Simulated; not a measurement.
## Strain and the band edges of HfO2

Aim: how do the band edges of HfO2 move and split under small strains? The cell was relaxed beforehand at this level; its volume lies 0.5 % over that of the starting entry.

Program: an electronic-structure code. Level of theory: DFT PBEsol, scalar-relativistic, plane waves, PAW; PAW set soft_1. Results are calculated unless marked as measured.

### Step 1. Set-up

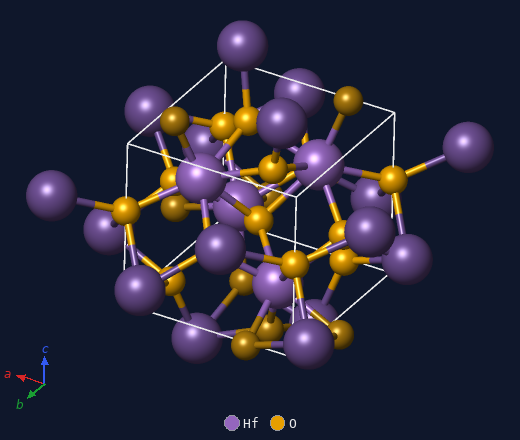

Start, viewed from a free direction; hafnium purple, oxygen orange. Some periodic images of atoms are drawn too.

### Step 2. Tight relaxation

The runs that follow take small differences, which need a base closer to rest than an ordinary relaxation gives.

The input, input.yaml:

```yaml
crystal:
  lattice:
    - [5.1318399643, 0.0, 0.0]
    - [0.0, 5.1355079832, 0.0]
    - [0.0, 0.0, 4.892763294]
  atoms:
    - { symbol: Hf, position: [0.2798438917, 0.2800127288, 0.728178263] }
    - { symbol: Hf, position: [0.7798438917, 0.2199872712, 0.271821737] }
    - { symbol: Hf, position: [0.7201561083, 0.7199872712, 0.728178263] }
    - { symbol: Hf, position: [0.2201561083, 0.7800127288, 0.271821737] }
    - { symbol: O, position: [0.5, 0.5, 0.4221309472] }
    - { symbol: O, position: [0.0, 0.0, 0.5778690528] }
    - { symbol: O, position: [0.5, 0.0, 0.5004305649] }
    - { symbol: O, position: [0.0, 0.5, 0.4995694351] }
    - { symbol: O, position: [0.324776106, 0.6743344907, 0.8937398009] }
    - { symbol: O, position: [0.824776106, 0.8256655093, 0.1062601991] }
    - { symbol: O, position: [0.675223894, 0.3256655093, 0.8937398009] }
    - { symbol: O, position: [0.175223894, 0.1743344907, 0.1062601991] }
kpoints:
  mp_grid: { grid: [4, 4, 4] }
hamiltonian:
  xc: pbesol
  pseudopotentials: { kind: paw, paw: { folder: soft_1 }, xc_functional: pbe }
scf:
  occupations: { method: fixed }
output:
  forces: true
  stress: true
  eigenvalues: true
basis:
  ecutwfc: 600.0
relax:
  adjacent_minimum: "off"
  f_tol: 0.001
  max_steps: 60
  cell: { stress_tol: 0.01 }
```

On the command line:

```bash
dft run input.yaml --threads 8 --pin off --max-ram 16384MiB --backend cpu --events-out ev --progress --plain --runs-dir out
```

Numbers of over 12 decimals in the logs are rounded to 6 here.

Log:

```text
Engine: dft, aarch64-unknown-linux-gnu
Pseudopotentials: kind: paw
Pseudopotential: Hf, paw, valence charge 26, recommended cutoff 420 eV (normal), soft_1/Hf.paw
Pseudopotential: O, paw, valence charge 6, recommended cutoff 420 eV (normal), soft_1/O.paw
Functional definition: PBEsol
  exchange = pbesol_x
  correlation = pbesol_c
Crystal: 12 atoms, lattice volume = 128.947 Å³
[...]
- { symbol: O, position: [0.5, 0.500000, 0.422127] }
    - { symbol: O, position: [0, 0, 0.577873] }
    - { symbol: O, position: [0.5, 0, 0.500428] }
    - { symbol: O, position: [0, 0.500000, 0.499572] }
    - { symbol: O, position: [0.324791, 0.674339, 0.893738] }
    - { symbol: O, position: [0.824791, 0.825661, 0.106262] }
    - { symbol: O, position: [0.675209, 0.325661, 0.893738] }
    - { symbol: O, position: [0.175209, 0.174339, 0.106262] }
[key lines of the parts left out:]
SCF converged after 5 iterations
Free energy (F): -66903.407625 eV
Fermi energy:    14.387527 eV
P = ⅓ Tr σ = -0.0008 GPa (-0.008 kbar)
```

Run time: 26 s. Hardware: 8 threads of Arm Neoverse V1, shared host; peak memory 1.2 GiB.

Little changed from the start: no atom moved by 0.005 Å and no cell edge by 0.1 %.

A gap read on the k-mesh alone can miss the band edges.

This step gave:

```
free energy                         : -66903.4076 eV
pressure                            : -8.23e-4 GPa
energy per atom                     : -5575.2840 eV
volume per atom                     : 10.75 Å³/atom
VBM k                               : 0, 0, -0.5
CBM k                               : 0, 0, -0.5
gap on the ground-state mesh        : 3.697 eV
direct gap on the ground-state mesh : 3.697 eV
```

### Step 3. Curvature at the band edges

Central differences along 13 directions give the curvature at each extremum. Two step lengths are used, which the caption names.

The input, input.yaml:

```yaml
crystal:
  lattice:
    - [5.1319864902, 0.0, 0.0]
    - [0.0, 5.135450207, 0.0]
    - [0.0, 0.0, 4.8927443787]
  atoms:
    - { symbol: Hf, position: [0.279838828, 0.2800112012, 0.7281716706] }
    - { symbol: Hf, position: [0.779838828, 0.2199887988, 0.2718283294] }
    - { symbol: Hf, position: [0.720161172, 0.7199887988, 0.7281716706] }
    - { symbol: Hf, position: [0.220161172, 0.7800112012, 0.2718283294] }
    - { symbol: O, position: [0.5, 0.5, 0.4221265368] }
    - { symbol: O, position: [0.0, 0.0, 0.5778734632] }
    - { symbol: O, position: [0.5, 0.0, 0.5004284616] }
    - { symbol: O, position: [0.0, 0.5, 0.4995715384] }
    - { symbol: O, position: [0.3247906308, 0.6743387127, 0.8937380673] }
    - { symbol: O, position: [0.8247906308, 0.8256612873, 0.1062619327] }
    - { symbol: O, position: [0.6752093692, 0.3256612873, 0.8937380673] }
    - { symbol: O, position: [0.1752093692, 0.1743387127, 0.1062619327] }
kpoints:
  mp_grid: { grid: [4, 4, 4] }
hamiltonian:
  xc: pbesol
  pseudopotentials: { kind: paw, paw: { folder: soft_1 }, xc_functional: pbe }
scf:
  occupations: { method: gaussian, width: 0.01 }
  n_extra_bands: 18
output:
  eigenvalues: true
  eigenstates:
    kpoints:
      - [0.0, 0.0, -0.5]
      - [0.006534248, 0.0, -0.5]
      - [0.0, 0.006538658, -0.5]
      - [0.0, 0.0, -0.493770364]
      - [0.004620411, 0.00462353, -0.5]
      - [0.004620411, -0.00462353, -0.5]
      - [0.004620411, 0.0, -0.495594982]
      - [0.004620411, 0.0, -0.504405018]
      [... 204 more points cut here ...]
basis:
  ecutwfc: 600.0
checkpoint:
  read: start.run
  write: ck
  compress: false
  write_wavefunctions: false
  write_every: 100000
```

Log:

```text
Warning: checkpoint.read: basis.xc_grid differs: saved 2, current 1 (points along each axis for each point of the dense box; where the key is left out runs that use forces, runs that use the stress, dielectric runs by a finite field, finite-displacement phonons, runs of phonons.displacement_patterns under a GGA or a meta-GGA, phonons by method: dfpt, dielectric runs by the response, runs on support functions, runs on [...]
[...]
--- Band table (eV; the first three rows and the last of 27) ---
  k-point 0: bands = [... 72 lower, 13.2781, 14.2103, 14.2509, 14.2510, 18.3705, 18.8865, 19.3507, 19.8683, ... 14 higher]
  k-point 1: bands = [... 72 lower, 13.6018, 13.6035, 14.2542, 14.2560, 18.3884, 18.9656, 19.5877, 19.7287, ... 14 higher]
  k-point 2: bands = [... 72 lower, 13.6608, 13.6665, 14.3861, 14.3875, 18.0842, 19.1567, 19.8960, 19.8964, ... 14 higher]
  k-point 26: bands = [... 72 lower, 12.9129, 12.9129, 14.1644, 14.1644, 19.3090, 19.3090, 19.5561, 19.5561, ... 14 higher]
[key lines of the parts left out:]
SCF converged after 3 iterations
Free energy (F): -66903.407636 eV
Fermi energy:    16.235877 eV
```

It took 81 s on 8 threads; peak memory 2.6 GiB; 11 min of CPU time.

Numbers from this step:

```
gap                             : 3.697 eV
least direct gap at the extrema : 3.697 eV
```

Principal masses from central differences at 0.008 and 0.03 1/Å; none where several bands meet, where no mass tensor could be fitted or where the gap at the point is too small for a parabola. Band extrema:

```csv
band,point,k1,k2,k3,valleys in the zone,degeneracy,E - E_VBM (eV),direct gap there (eV),m1 (m_e),m2 (m_e),m3 (m_e),DOS mass of one valley (m_e),conductivity mass (m_e),non-parabolicity (1/eV)
conduction,Z,0,0,-0.5,1,1,3.697,3.697,0.731,0.732,1.18,0.858,0.838,-
conduction,Γ,0,0,0,1,1,3.983,4.12,0.618,1.87,1.88,1.3,1.12,-
valence,Z,0,0,-0.5,1,2,0,3.697,-,-,-,-,-,-
valence,Γ,0,0,0,1,2,-0.1365,4.12,-,-,-,-,-,-
```

The refined gap is 3.697 eV, within a few meV of the value on the ground-state mesh. Spin–orbit coupling is left out, and with these heavy atoms it can move the edges and change the masses.

### Step 4. Strained cell: uniform, +0.5 %

Uniform scaling of the cell gives the volume potentials and the stiffness against it.

The cell differs from the one that the last finished run ended in (a 5.132 → 5.158 Å, b 5.135 → 5.161 Å, c 4.893 → 4.917 Å).

input.yaml, as its differences from that of step 3:

```diff
@@ -2,5 +2,5 @@
   lattice:
-    - [5.1319864902, 0.0, 0.0]
-    - [0.0, 5.135450207, 0.0]
-    - [0.0, 0.0, 4.8927443787]
+    - [5.1576464227, 0.0, 0.0]
+    - [0.0, 5.161127458, 0.0]
+    - [0.0, 0.0, 4.9172081005]
   atoms:
@@ -25,23 +25,15 @@
   occupations: { method: gaussian, width: 0.01 }
-  n_extra_bands: 18
+  n_extra_bands: 12
 output:
+  forces: true
+  stress: true
   eigenvalues: true
-  eigenstates:
-    kpoints:
-      - [0.0, 0.0, -0.5]
-      - [0.006534248, 0.0, -0.5]
-      - [0.0, 0.006538658, -0.5]
-      - [0.0, 0.0, -0.493770364]
-      - [0.004620411, 0.00462353, -0.5]
-      - [0.004620411, -0.00462353, -0.5]
-      - [0.004620411, 0.0, -0.495594982]
-      - [0.004620411, 0.0, -0.504405018]
-      [... 204 more points cut here ...]
+  eigenstates: { kpoints: [[0.0, 0.0, 0.5], [0.0, 0.0, 0.0], [0.0, 0.0, 0.5]] }
+  write_potential: true
+  volumetric_format: npy
 basis:
   ecutwfc: 600.0
-checkpoint:
-  read: start.run
-  write: ck
-  compress: false
-  write_wavefunctions: false
-  write_every: 100000
+relax:
+  adjacent_minimum: "off"
+  f_tol: 0.002
+  max_steps: 30
```

Log:

```text
[...]
- { symbol: Hf, position: [0.219755, 0.780410, 0.271833] }
    - { symbol: O, position: [0.5, 0.5, 0.423818] }
    - { symbol: O, position: [0, 0, 0.576182] }
    - { symbol: O, position: [0.5, 0, 0.500412] }
    - { symbol: O, position: [0, 0.5, 0.499588] }
    - { symbol: O, position: [0.325656, 0.673460, 0.895574] }
    - { symbol: O, position: [0.825656, 0.826540, 0.104426] }
    - { symbol: O, position: [0.674344, 0.326540, 0.895574] }
    - { symbol: O, position: [0.174344, 0.173460, 0.104426] }
[key lines of the parts left out:]
SCF converged after 6 iterations
Free energy (F): -66903.387274 eV
Fermi energy:    15.949678 eV
P = ⅓ Tr σ = -3.3077 GPa (-33.077 kbar)
```

Run time: 51 s. Hardware: 8 threads; peak memory 1.2 GiB.

Step by step:

```csv
step,energy less that of the first step (eV),largest force component (eV/Å)
1,0.0000,0.0924
2,-0.0018,0.0689
3,-0.0030,0.0523
4,-0.0032,0.0063
5,-0.0032,0.0062
6,-0.0032,0.0017
```

The run keeps the 4 symmetry operations that it works with, so distortions that break them were not tested.

The atoms that moved most (Å):

```csv
atom,dx,dy,dz,length
O11,-0.004,0.005,0.009,0.011
O9,0.004,-0.005,0.009,0.011
O12,-0.004,-0.005,-0.009,0.011
O10,0.004,0.005,-0.009,0.011
O6,0.000,0.000,-0.008,0.008
O5,0.000,0.000,0.008,0.008
```

The relaxed structure:

```xyz
12
Lattice="5.1576 0.0000 0.0000 0.0000 5.1611 0.0000 0.0000 0.0000 4.9172" Properties=species:S:1:pos:R:3 pbc="T T T"
Hf    1.4454    1.4472    3.5805
Hf    4.0242    1.1333    1.3367
Hf    3.7122    3.7139    3.5805
Hf    1.1334    4.0278    1.3367
O     2.5788    2.5806    2.0840
O     0.0000    0.0000    2.8332
O     2.5788    0.0000    2.4606
O     0.0000    2.5806    2.4566
O     1.6796    3.4758    4.4037
O     4.2584    4.2659    0.5135
O     3.4780    1.6853    4.4037
O     0.8992    0.8952    0.5135
```

From the run's Fermi level; bands 1 to 76 are filled. Levels at the listed points:

```csv
k1,k2,k3,band 74 (eV),band 75 (eV),band 76 (eV),band 77 (eV),band 78 (eV),band 79 (eV)
0,0,0.5,-2.572,-1.84,-1.838,1.838,2.879,3.594
0,0,0,-2.03,-1.97,-1.97,2.095,2.624,3.076
0,0,0.5,-2.572,-1.84,-1.838,1.838,2.879,3.594
```

The pressure is -3.31 GPa.

From the first step to the last the energy fell by 0.003 eV, and the largest move was 0.011 Å (O11 and 3 other atoms alike).

### Step 5. Strained cell: uniform, -0.5 %

The opposite sign, so that central differences cancel the even orders.

The cell differs from the one that the last finished run ended in (a 5.158 → 5.106 Å, b 5.161 → 5.110 Å, c 4.917 → 4.868 Å).

input.yaml, as its differences from that of step 4:

```diff
@@ -2,5 +2,5 @@
   lattice:
-    - [5.1576464227, 0.0, 0.0]
-    - [0.0, 5.161127458, 0.0]
-    - [0.0, 0.0, 4.9172081005]
+    - [5.1063265578, 0.0, 0.0]
+    - [0.0, 5.109772956, 0.0]
+    - [0.0, 0.0, 4.8682806568]
   atoms:
```

Log:

```text
[...]
Crystal: 12 atoms, lattice volume = 127.024 Å³
Basis set: ecut = 600 eV, 4223 PW (Γ), exchange–correlation on 90×90×80 points (8 copies of the dense FFT grid, shifted against one another)
Bands: 88, of which v1, the nominal top of the filled ones, is band 76 counted from 1 (75 counted from 0)
Symmetry: 4 space group operations
[...]
- { symbol: O, position: [0.5, 0.5, 0.420536] }
    - { symbol: O, position: [-1.1204530065282904e-19, 0, 0.579464] }
    - { symbol: O, position: [0.5, 0, 0.500364] }
    - { symbol: O, position: [0, 0.5, 0.499636] }
    - { symbol: O, position: [0.323971, 0.675333, 0.891913] }
    - { symbol: O, position: [0.823971, 0.824667, 0.108087] }
    - { symbol: O, position: [0.676029, 0.324667, 0.891913] }
    - { symbol: O, position: [0.176029, 0.175333, 0.108087] }
[key lines of the parts left out:]
SCF converged after 6 iterations
Free energy (F): -66903.386594 eV
Fermi energy:    16.527304 eV
P = ⅓ Tr σ = 3.5523 GPa (35.523 kbar)
```

Elapsed: 48 s, on 8 threads; peak memory 1.2 GiB; 6.1 min of CPU time.

Relaxation path:

```csv
step,energy less that of the first step (eV),largest force component (eV/Å)
1,0.0000,0.0969
2,-0.0021,0.0642
3,-0.0031,0.0448
4,-0.0032,0.0055
5,-0.0032,0.0053
6,-0.0033,0.0015
```

Forces are held to the 4 operations that the run works with; a distortion that breaks them can't arise in this run.

The atoms that moved most (Å):

```csv
atom,dx,dy,dz,length
O10,-0.004,-0.005,0.009,0.011
O12,0.004,0.005,0.009,0.011
O9,-0.004,0.005,-0.009,0.011
O11,0.004,-0.005,-0.009,0.011
O6,0.000,0.000,0.008,0.008
O5,0.000,0.000,-0.008,0.008
```

Final coordinates:

```
Hf O
1.0
     5.10633    0.00000    0.00000
     0.00000    5.10977    0.00000
     0.00000    0.00000    4.86828
Hf O
4 8
Direct
  0.27950 0.27964 0.72820
  0.77950 0.22036 0.27180
  0.72050 0.72036 0.72820
  0.22050 0.77964 0.27180
  0.50000 0.50000 0.42054
  0.00000 0.00000 0.57946
  0.50000 0.00000 0.50036
  0.00000 0.50000 0.49964
  0.32397 0.67533 0.89191
  0.82397 0.82467 0.10809
  0.67603 0.32467 0.89191
  0.17603 0.17533 0.10809
```

From the run's Fermi level; bands 1 to 76 are filled. Levels at the listed points:

```csv
k1,k2,k3,band 74 (eV),band 75 (eV),band 76 (eV),band 77 (eV),band 78 (eV),band 79 (eV)
0,0,0.5,-2.567,-1.86,-1.859,1.859,2.96,3.727
0,0,0,-2.021,-2,-1.999,2.174,2.678,3.153
0,0,0.5,-2.567,-1.86,-1.859,1.859,2.96,3.727
```

The pressure is 3.55 GPa.

### Step 6. Strained cell: along x, +0.5 %

A stretch along x gives the potentials and stresses for that axis.

The cell differs from the one that the last finished run ended in (a 5.106 → 5.158 Å, b 5.110 → 5.135 Å, c 4.868 → 4.893 Å).

input.yaml, as its differences from that of step 5:

```diff
@@ -2,5 +2,5 @@
   lattice:
-    - [5.1063265578, 0.0, 0.0]
-    - [0.0, 5.109772956, 0.0]
-    - [0.0, 0.0, 4.8682806568]
+    - [5.1576464227, 0.0, 0.0]
+    - [0.0, 5.135450207, 0.0]
+    - [0.0, 0.0, 4.8927443787]
   atoms:
```

Log:

```text
[...]
Crystal: 12 atoms, lattice volume = 129.593 Å³
Basis set: ecut = 600 eV, 4323 PW (Γ), exchange–correlation on 90×90×80 points (8 copies of the dense FFT grid, shifted against one another)
Bands: 88, of which v1, the nominal top of the filled ones, is band 76 counted from 1 (75 counted from 0)
Symmetry: 4 space group operations
[...]
- { symbol: Hf, position: [0.219426, 0.779695, 0.272025] }
    - { symbol: O, position: [0.5, 0.5, 0.422330] }
    - { symbol: O, position: [0, 0.0, 0.577670] }
    - { symbol: O, position: [0.5, 0.0, 0.497794] }
    - { symbol: O, position: [0, 0.5, 0.502206] }
    - { symbol: O, position: [0.327899, 0.676683, 0.894253] }
    - { symbol: O, position: [0.827899, 0.823317, 0.105747] }
    - { symbol: O, position: [0.672101, 0.323317, 0.894253] }
    - { symbol: O, position: [0.172101, 0.176683, 0.105747] }
[key lines of the parts left out:]
SCF converged after 7 iterations
Free energy (F): -66903.405102 eV
Fermi energy:    16.135843 eV
P = ⅓ Tr σ = -1.1027 GPa (-11.027 kbar)
```

It took 43 s on 8 threads; peak memory 1.2 GiB; 5.5 min of CPU time.

The steps of the relaxation:

```csv
step,energy less that of the first step (eV),largest force component (eV/Å)
1,0.0000,0.0334
2,-0.0002,0.0369
3,-0.0005,0.0147
4,-0.0010,0.0084
5,-0.0013,0.0008
```

The run keeps the 4 symmetry operations that it works with, so distortions that break them were not tested.

The atoms that moved most (Å):

```csv
atom,dx,dy,dz,length
O11,-0.016,-0.012,0.003,0.020
O10,0.016,-0.012,-0.003,0.020
O12,-0.016,0.012,-0.003,0.020
O9,0.016,0.012,0.003,0.020
O7,0.000,0.000,-0.013,0.013
O8,0.000,0.000,0.013,0.013
```

Final coordinates:

```
Hf O
1.0
     5.15765    0.00000    0.00000
     0.00000    5.13545    0.00000
     0.00000    0.00000    4.89274
Hf O
4 8
Direct
  0.28057 0.27970 0.72797
  0.78057 0.22030 0.27203
  0.71943 0.72030 0.72797
  0.21943 0.77970 0.27203
  0.50000 0.50000 0.42233
  0.00000 0.00000 0.57767
  0.50000 0.00000 0.49779
  0.00000 0.50000 0.50221
  0.32790 0.67668 0.89425
  0.82790 0.82332 0.10575
  0.67210 0.32332 0.89425
  0.17210 0.17668 0.10575
```

From the run's Fermi level; bands 1 to 76 are filled. Levels at the listed points:

```csv
k1,k2,k3,band 74 (eV),band 75 (eV),band 76 (eV),band 77 (eV),band 78 (eV),band 79 (eV)
0,0,0.5,-2.558,-1.846,-1.841,1.841,2.915,3.626
0,0,0,-2.014,-1.984,-1.978,2.133,2.644,3.107
0,0,0.5,-2.558,-1.846,-1.841,1.841,2.915,3.626
```

First to last step the energy falls by 0.001 eV; the largest move, 0.020 Å, is that of O11 and 3 other atoms alike.

### Step 7. Strained cell: along x, -0.5 %

The opposite sign, so that central differences cancel the even orders.

The cell differs from the one that the last finished run ended in (a 5.158 → 5.106 Å).

input.yaml, as its differences from that of step 6:

```diff
@@ -2,3 +2,3 @@
   lattice:
-    - [5.1576464227, 0.0, 0.0]
+    - [5.1063265578, 0.0, 0.0]
     - [0.0, 5.135450207, 0.0]
```

Log:

```text
[...]
Crystal: 12 atoms, lattice volume = 128.304 Å³
Basis set: ecut = 600 eV, 4283 PW (Γ), exchange–correlation on 90×90×80 points (8 copies of the dense FFT grid, shifted against one another)
Bands: 88, of which v1, the nominal top of the filled ones, is band 76 counted from 1 (75 counted from 0)
Symmetry: 4 space group operations
[...]
- { symbol: O, position: [0.500000, 0.5, 0.422002] }
    - { symbol: O, position: [0, 0, 0.577998] }
    - { symbol: O, position: [0.500000, 0, 0.502905] }
    - { symbol: O, position: [1.7685315024533297e-19, 0.5, 0.497095] }
    - { symbol: O, position: [0.321793, 0.672235, 0.893231] }
    - { symbol: O, position: [0.821793, 0.827765, 0.106769] }
    - { symbol: O, position: [0.678207, 0.327765, 0.893231] }
    - { symbol: O, position: [0.178207, 0.172235, 0.106769] }
[key lines of the parts left out:]
SCF converged after 2 iterations
Free energy (F): -66903.405086 eV
Fermi energy:    16.339636 eV
P = ⅓ Tr σ = 1.1227 GPa (11.227 kbar)
```

Run time: 49 s. Hardware: 8 threads; peak memory 1.2 GiB; 6.2 min of CPU time.

The steps of the relaxation:

```csv
step,energy less that of the first step (eV),largest force component (eV/Å)
1,0.0000,0.0365
2,-0.0003,0.0365
3,-0.0006,0.0151
4,-0.0012,0.0080
5,-0.0013,0.0010
6,-0.0013,0.0010
```

Forces are held to the 4 operations that the run works with; a distortion that breaks them can't arise in this run.

The atoms that moved most (Å):

```csv
atom,dx,dy,dz,length
O12,0.015,-0.011,0.002,0.019
O9,-0.015,-0.011,-0.002,0.019
O10,-0.015,0.011,0.002,0.019
O11,0.015,0.011,-0.002,0.019
O7,0.000,0.000,0.012,0.012
O8,0.000,0.000,-0.012,0.012
```

Final coordinates:

```xyz
12
Lattice="5.1063 0.0000 0.0000 0.0000 5.1355 0.0000 0.0000 0.0000 4.8927" Properties=species:S:1:pos:R:3 pbc="T T T"
Hf    1.4250    1.4392    3.5637
Hf    3.9782    1.1286    1.3290
Hf    3.6813    3.6963    3.5637
Hf    1.1282    4.0069    1.3290
O     2.5532    2.5677    2.0647
O     0.0000    0.0000    2.8280
O     2.5532    0.0000    2.4606
O     0.0000    2.5677    2.4322
O     1.6432    3.4522    4.3703
O     4.1963    4.2509    0.5224
O     3.4631    1.6832    4.3703
O     0.9100    0.8845    0.5224
```

From the run's Fermi level; bands 1 to 76 are filled. Levels at the listed points:

```csv
k1,k2,k3,band 74 (eV),band 75 (eV),band 76 (eV),band 77 (eV),band 78 (eV),band 79 (eV)
0,0,0.5,-2.548,-1.864,-1.856,1.856,2.925,3.676
0,0,0,-2.042,-1.998,-1.99,2.134,2.661,3.122
0,0,0.5,-2.548,-1.864,-1.856,1.856,2.925,3.676
```

(Continued in part 2 of 2.)

[Launcher and loader lines and one remark on files are left out of these logs.]

[Logs are printed without paths, hosts, clocks, repeated set-up lines and the standing remarks that a program may print on its own settings, such as how far it seeks lower states.]

[Hosts, paths, dates, database ids (printed as entryN), source tags and the programs' standing remarks are cut or masked in the printed files.]
